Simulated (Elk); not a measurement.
## Magnetic state of Mn3ZnN from several starts

A self-consistent run ends on one state, which hangs on the start. Several orders of Mn3ZnN are started in Elk and their energies compared.

Calculated with Elk 11.2.3 (patched build); PBE; all-electron APW+lo, Dirac cores, scalar-relativistic bands.

## 1. The starting structure

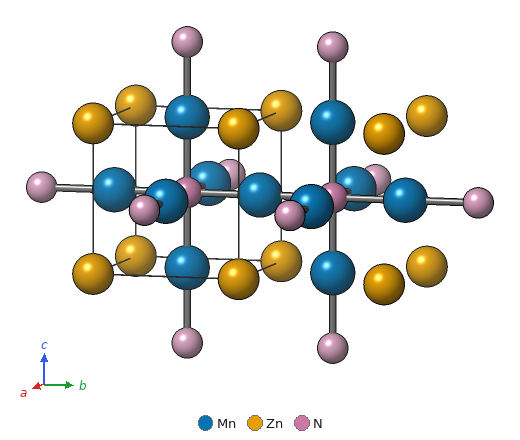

The starting structure, seen slightly off an axis (manganese blue, zinc orange, nitrogen pink). 1×2×1 cells are drawn. Some periodic images of atoms are drawn too.

As a file:

```cif
data_structure
_symmetry_space_group_name_H-M 'P 1'
_symmetry_Int_Tables_number 1
_cell_length_a 3.9020
_cell_length_b 3.9020
_cell_length_c 3.9020
_cell_angle_alpha 90.000
_cell_angle_beta 90.000
_cell_angle_gamma 90.000
_cell_volume 59.41
loop_
_atom_site_label
_atom_site_type_symbol
_atom_site_fract_x
_atom_site_fract_y
_atom_site_fract_z
_atom_site_occupancy
Mn1 Mn 0.00000 0.50000 0.50000 1
Mn2 Mn 0.50000 0.00000 0.50000 1
Mn3 Mn 0.50000 0.50000 0.00000 1
Zn4 Zn 0.00000 0.00000 0.00000 1
N5 N 0.50000 0.50000 0.50000 1
```

## 2. Run 1 (ferro +++)

The parallel start comes first: it fits the smallest cell, keeps the most symmetry and shows whether parallel moments form.

Moments are seeded by fields in the spheres (the last three columns under atoms), set against the wanted direction and reduced each loop.

File elk.in:

```
tasks
  0

xctype
  20

rgkmax
  7.0

nempty
  12

swidth
  0.001837

reducebf
  0.5

epsengy
  1e-05

maxscl
  100

lmaxi
  3

spinpol
  .true.

sppath
  './'

avec
  7.37371133829 0.00000000000 0.00000000000
  0.00000000000 7.37371133829 0.00000000000
  0.00000000000 0.00000000000 7.37371133829

atoms
  3
  'Mn.in'
  3
  0.0000000000 0.5000000000 0.5000000000   0.000000 0.000000 -0.175000
  0.5000000000 0.0000000000 0.5000000000   0.000000 0.000000 -0.175000
  0.5000000000 0.5000000000 0.0000000000   0.000000 0.000000 -0.175000
  'Zn.in'
  1
  0.0000000000 0.0000000000 0.0000000000   0.000000 0.000000 0.000000
  'N.in'
  1
  0.5000000000 0.5000000000 0.5000000000   0.000000 0.000000 0.000000

ngridk
  8 8 8
```

Command:

```console
$ OMP_NUM_THREADS=4 elk
```

Numbers of over 12 decimals in the logs are rounded to 6 here.

Log:

```text
┌─────────────────────────┐
│ Elk code version 11.2.3 │
└─────────────────────────┘

All units are atomic (Hartree, Bohr, etc.)

┌─────────────────────────────────────────────────┐
│ Ground-state run starting from atomic densities │
└─────────────────────────────────────────────────┘

Lattice vectors :
   7.373711338       0.000000000       0.000000000
   0.000000000       7.373711338       0.000000000
   0.000000000       0.000000000       7.373711338

Reciprocal lattice vectors :
  0.8521062215       0.000000000       0.000000000
   0.000000000      0.8521062215       0.000000000
   0.000000000       0.000000000      0.8521062215

Unit cell volume      :    400.9206228
Brillouin zone volume :   0.6187015568

Muffin-tin inner radius fraction :   0.1000000000E-01

Nuclei treated as point charges

Species : 1 (Mn)
 parameters loaded from : Mn.in
 name : manganese
 nuclear charge    :   -25.00000000
 electronic charge :    25.00000000
 atomic mass :    100145.9370
 muffin-tin radius :    2.078203240
 number of radial points in muffin-tin :    993
 inner part over the whole radius :   0.9911588207E-02
 number on inner part of muffin-tin    :    697
 approximate nuclear radius :   0.7074591925E-04
 number of mesh points to nuclear radius :    333
 atomic positions (lattice), magnetic fields (Cartesian) :
  1 :   0.00000000  0.50000000  0.50000000    0.00000000  0.00000000 -0.17500000
  2 :   0.50000000  0.00000000  0.50000000    0.00000000  0.00000000 -0.17500000
  3 :   0.50000000  0.50000000  0.00000000    0.00000000  0.00000000 -0.17500000

Species : 2 (Zn)
 parameters loaded from : Zn.in
 name : zinc
 nuclear charge    :   -30.00000000
 electronic charge :    30.00000000
 atomic mass :    119233.3130
 muffin-tin radius :    2.400000000
 number of radial points in muffin-tin :    993
 inner part over the whole radius :   0.9843840322E-02
 number on inner part of muffin-tin    :    701
 approximate nuclear radius :   0.7484757725E-04
 number of mesh points to nuclear radius :    337
 atomic positions (lattice), magnetic fields (Cartesian) :
  1 :   0.00000000  0.00000000  0.00000000    0.00000000  0.00000000  0.00000000

Species : 3 (N)
 parameters loaded from : N.in
 name : nitrogen
 nuclear charge    :   -7.000000000
 electronic charge :    7.000000000
 atomic mass :    25532.65216
 muffin-tin radius :    1.558652430
 number of radial points in muffin-tin :    593
 inner part over the whole radius :   0.9880824446E-02
 number on inner part of muffin-tin    :    405
 approximate nuclear radius :   0.4939692610E-04
 number of mesh points to nuclear radius :    171
 atomic positions (lattice), magnetic fields (Cartesian) :
  1 :   0.50000000  0.50000000  0.50000000    0.00000000  0.00000000  0.00000000

Total number of atoms per unit cell :    5
Total muffin-tin volume :    186.5579130
 ratio of muffin-tin to unit cell volume :   0.4653238132

Spin treatment :
 spin-polarised
 global magnetic field (Cartesian) :    0.000000000       0.000000000       0.000000000
 collinear magnetisation in z-direction

Number of Bravais lattice symmetries :   48
Number of crystal symmetries         :   48
Crystal has inversion symmetry
Real symmetric eigensolver will be used

k-point grid :      8     8     8
k-point offset :    0.000000000       0.000000000       0.000000000
k-point set is reduced with full crystal symmetry group
Total number of k-points :       35

Muffin-tin radius times maximum |G+k| :    7.000000000
 using average radius
Maximum |G+k| for APW functions       :    3.433640722
Maximum (1/2)|G+k|²                   :    5.894944303
Maximum |G| for potential and density :    12.00000000
Constant for pseudocharge density :    7
 order of it for each species :   14  14  14
 order of it for pair densities of each species (exact exchange by exxq0 0: 14) :   10  14   4
Radial integration step length :    1

G-vector grid sizes :     30    30    30
Number of G-vectors :    11753

Maximum angular momentum used for
 APW functions            :    8
 outer part of muffin-tin :    6
 inner part of muffin-tin :    3

Total nuclear charge    :   -112.0000000
Total core charge       :    44.00000000
Total valence charge    :    68.00000000
Total excess charge     :    0.000000000
Total electronic charge :    112.0000000

Effective Wigner radius, rₛ :   0.9489658591

Number of empty states         :     60
Total number of valence states :    190
Total number of core states    :     44

Third-order local-orbitals added for an l without core states : T
Total number of local-orbitals :     99

Exchange-correlation functional :     20     0     0
 Perdew-Burke-Ernzerhof, Phys. Rev. Lett. 77, 3865 (1996)
 gradient requirement :    1
 generalised gradient approximation (GGA)

Smearing type :    3
 Fermi-Dirac
Smearing width :   0.1837000000E-02
Effective electronic temperature (K) :    580.0787206

Mixing type :    3
 Broyden mixing, J. Phys. A: Math. Gen. 17, L317 (1984)

Kohn-Sham potential initialised from atomic data

┌──────────────────────────────┐
│ Self-consistent loop started │
└──────────────────────────────┘

┌─────────────────┐
│ Loop number : 1 │
└─────────────────┘

Energies :
 Fermi                       :     0.215533
 sum of occupied eigenvalues :     -3078.9938458765
 electron kinetic            :      5396.5763257770
 core electron kinetic       :      4822.1994662822
 Coulomb                     :     -10489.003412818
 Coulomb potential           :     -8171.6219670033
 nuclear-nuclear             :     -898.86030822203
 electron-nuclear            :     -11037.995677738
 Hartree                     :      1447.8525731415
 Madelung                    :     -6403.1924293166
 xc potential                :     -303.57232044613
 xc effective B-field        :    -0.407089
 external B-field            :      0.000000
 exchange                    :     -230.12409430741
 correlation                 :     -5.118835
 electron entropic           :    -0.17218321655141E-02
 total energy                :     -5327.6717378329
 (external B-field energy excluded from total)

Density of states at Fermi energy :    151.2028301
 (states/Hartree/unit cell)

Estimated indirect band gap :   0.3560376914E-04
 from k-point 14 to k-point 22
Estimated direct band gap   :   0.2905939093E-03
 at k-point 23

Charges :
 core                        :    44.00000000
 valence                     :    68.00000000
 interstitial                :    7.529936413
 muffin-tins (core leakage)
  species : 1 (Mn)
   atom 1                    :    23.14299903     ( -0.2162300436E-06)
   atom 2                    :    23.14299903     ( -0.2162300436E-06)
   atom 3                    :    23.14299903     ( -0.2162300436E-06)
[...]
atom 1                    :    2.573124623
   atom 2                    :    2.573124623
   atom 3                    :    2.573124623
  species : 2 (Zn)
   atom 1                    :   0.1819827458E-01
  species : 3 (N)
   atom 1                    :   0.6306006940E-03
 total in muffin-tins        :    7.738202743
 total moment                :    8.045805968

┌─────────────────┐
│ Loop number : 2 │
└─────────────────┘

Energies :
 Fermi                       :     0.216720
 sum of occupied eigenvalues :     -3078.9959524533
 electron kinetic            :      5392.0499918079
 core electron kinetic       :      4819.7339852410
 Coulomb                     :     -10489.327683071
 Coulomb potential           :     -8171.4360182868
 nuclear-nuclear             :     -898.86030822203
 electron-nuclear            :     -11038.821184027
 Hartree                     :      1448.3538091786
 Madelung                    :     -6403.6096739272
 xc potential                :     -299.26061663373
 xc effective B-field        :    -0.405230
 external B-field            :      0.000000
 exchange                    :     -230.14260126765
 correlation                 :     -5.119565
 electron entropic           :    -0.17284099101521E-02
 total energy                :     -5332.5415857928
 (external B-field energy excluded from total)

Density of states at Fermi energy :    152.0498898
 (states/Hartree/unit cell)

Estimated indirect band gap :   0.1793462225E-03
 from k-point 14 to k-point 23
Estimated direct band gap   :   0.3971430112E-03
 at k-point 34

Charges :
 core                        :    44.00000000
 valence                     :    68.00000000
 interstitial                :    7.534007847
 muffin-tins (core leakage)
  species : 1 (Mn)
   atom 1                    :    23.14016280     ( -0.2162304291E-06)
   atom 2                    :    23.14016280     ( -0.2162304291E-06)
   atom 3                    :    23.14016280     ( -0.2162304291E-06)
  species : 2 (Zn)
   atom 1                    :    28.50565921     (  0.8714831579E-04)
  species : 3 (N)
   atom 1                    :    6.539844549     (  0.2118707380E-05)
 total in muffin-tins        :    104.4659922
 total calculated charge     :    111.9995395
 total charge                :    112.0000000
 error                       :   0.4605331757E-03

Moments :
 interstitial                :   0.3064188236
 muffin-tins
  species : 1 (Mn)
   atom 1                    :    2.566936102
   atom 2                    :    2.566936102
   atom 3                    :    2.566936102
  species : 2 (Zn)
   atom 1                    :   0.1031167506E-01
  species : 3 (N)
   atom 1                    :  -0.1613042722E-02
 total in muffin-tins        :    7.709506938
 total moment                :    8.015925762

RMS change in Kohn-Sham potential (target) :    5.453163790     (  0.1000000000E-05)
Absolute change in total energy (target)   :    4.869847960     (  0.1000000000E-04)

[... loops 3 to 40 left out ...]

┌──────────────────┐
│ Loop number : 41 │
└──────────────────┘

Energies :
 Fermi                       :     0.327350
 sum of occupied eigenvalues :     -3070.1634785532
 electron kinetic            :      5402.8474964234
 core electron kinetic       :      4822.0160540351
 Coulomb                     :     -10494.172406310
 Coulomb potential           :     -8167.2892480144
 nuclear-nuclear             :     -898.86030822203
 electron-nuclear            :     -11052.525886542
 Hartree                     :      1457.2137884539
 Madelung                    :     -6410.5277823028
 xc potential                :     -305.37348631950
 xc effective B-field        :    -0.348242
 external B-field            :      0.000000
 exchange                    :     -230.38309841731
 correlation                 :     -5.136966
 electron entropic           :    -0.18328456535132E-02
 total energy                :     -5326.8468073000
 (external B-field energy excluded from total)

Density of states at Fermi energy :    164.6511185
 (states/Hartree/unit cell)

Estimated indirect band gap :   0.2917918522E-03
 from k-point 33 to k-point 33
Estimated direct band gap   :   0.2917918522E-03
 at k-point 33

Charges :
 core                        :    44.00000000
 valence                     :    68.00000000
 interstitial                :    7.645495697
 muffin-tins (core leakage)
  species : 1 (Mn)
   atom 1                    :    23.15753194     ( -0.2162334720E-06)
   atom 2                    :    23.15753194     ( -0.2162334720E-06)
   atom 3                    :    23.15753194     ( -0.2162334720E-06)
  species : 2 (Zn)
   atom 1                    :    28.99974284     (  0.8073449302E-04)
  species : 3 (N)
   atom 1                    :    5.882165655     (  0.2153293525E-05)
 total in muffin-tins        :    104.3545043
 total calculated charge     :    111.9995773
 total charge                :    112.0000000
 error                       :   0.4226955104E-03

Moments :
 interstitial                :   0.2566803379
 muffin-tins
  species : 1 (Mn)
   atom 1                    :    2.369753738
   atom 2                    :    2.369753738
   atom 3                    :    2.369753738
  species : 2 (Zn)
   atom 1                    :  -0.9990824341E-01
  species : 3 (N)
   atom 1                    :  -0.1073228981
 total in muffin-tins        :    6.902030072
 total moment                :    7.158710410

RMS change in Kohn-Sham potential (target) :   0.3697052527E-07 (  0.1000000000E-05)
Absolute change in total energy (target)   :   0.7699231901E-05 (  0.1000000000E-04)

Convergence targets achieved

┌──────────────────┐
│ Loop number : 42 │
└──────────────────┘

Energies :
 Fermi                       :     0.327350
 sum of occupied eigenvalues :     -3070.1634892132
 electron kinetic            :      5402.8474797049
 core electron kinetic       :      4822.0160467566
 Coulomb                     :     -10494.172403546
 Coulomb potential           :     -8167.2892529146
 nuclear-nuclear             :     -898.86030822203
 electron-nuclear            :     -11052.525876225
 Hartree                     :      1457.2137809009
 Madelung                    :     -6410.5277770885
 xc potential                :     -305.37347678354
 xc effective B-field        :    -0.348239
 external B-field            :      0.000000
 exchange                    :     -230.38309607759
 correlation                 :     -5.136966
 electron entropic           :    -0.18328582217011E-02
 total energy                :     -5326.8468191265
 (external B-field energy excluded from total)

Density of states at Fermi energy :    164.6525405
 (states/Hartree/unit cell)

Estimated indirect band gap :   0.2917548468E-03
 from k-point 33 to k-point 33
Estimated direct band gap   :   0.2917548468E-03
 at k-point 33

Charges :
 core                        :    44.00000000
 valence                     :    68.00000000
 interstitial                :    7.645496320
 muffin-tins (core leakage)
  species : 1 (Mn)
   atom 1                    :    23.15753197     ( -0.2162333939E-06)
   atom 2                    :    23.15753197     ( -0.2162333939E-06)
   atom 3                    :    23.15753197     ( -0.2162333939E-06)
  species : 2 (Zn)
   atom 1                    :    28.99974247     (  0.8073449414E-04)
  species : 3 (N)
   atom 1                    :    5.882165292     (  0.2153293440E-05)
 total in muffin-tins        :    104.3545037
 total calculated charge     :    111.9995773
 total charge                :    112.0000000
 error                       :   0.4226956565E-03

Moments :
 interstitial                :   0.2566778797
 muffin-tins
  species : 1 (Mn)
   atom 1                    :    2.369742336
   atom 2                    :    2.369742336
   atom 3                    :    2.369742336
  species : 2 (Zn)
   atom 1                    :  -0.9990776746E-01
  species : 3 (N)
   atom 1                    :  -0.1073238712
 total in muffin-tins        :    6.901995369
 total moment                :    7.158673249

┌──────────────────────────────┐
│ Self-consistent loop stopped │
└──────────────────────────────┘

Wrote STATE.OUT
```

The job ended after 8.7 min (4 threads of Arm Neoverse V1, shared host; peak memory 0.47 GiB).

Spin moment in the muffin-tin sphere by atom:

```csv
atom,spin moment in the muffin-tin sphere (μB)
Mn1,2.37
Mn2,2.37
Mn3,2.37
Zn4,-0.10
N5,-0.11
```

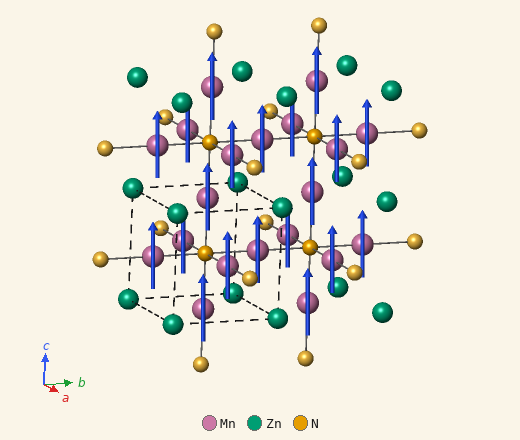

Spin moment in the muffin-tin sphere as arrows, the longest 2.37 μB. Up and down stand for the sign. Arrows give size and sign along the axis of quantisation, drawn up and down the page. 1×2×2 cells are drawn. Some periodic images of atoms are drawn too.

Read from the output:

```yaml
density_of_states_at_the_fermi_level: 6.051 states/eV/cell
moment_between_the_spheres: 0.2567 μB
magnetization: 7.159 μB
final_state: ferromagnetic
```

After 42 cycles the largest moment stands at 2.37 μB.

(Continued in part 2 of 2.)

[Logs and program files are shortened in this print: banners, set-up blocks, solver, clock and traceback lines can be left out without a mark of their own.]

[Logs are printed without paths, hosts, clocks, repeated set-up lines and the standing remarks that a program may print on its own settings, such as how far it seeks lower states.]

[Hosts, paths, dates, database ids (printed as entryN), source tags and the programs' standing remarks are cut or masked in the printed files.]

[Where a cell is said to come from a database of computed structures, the database is the Materials Project.]
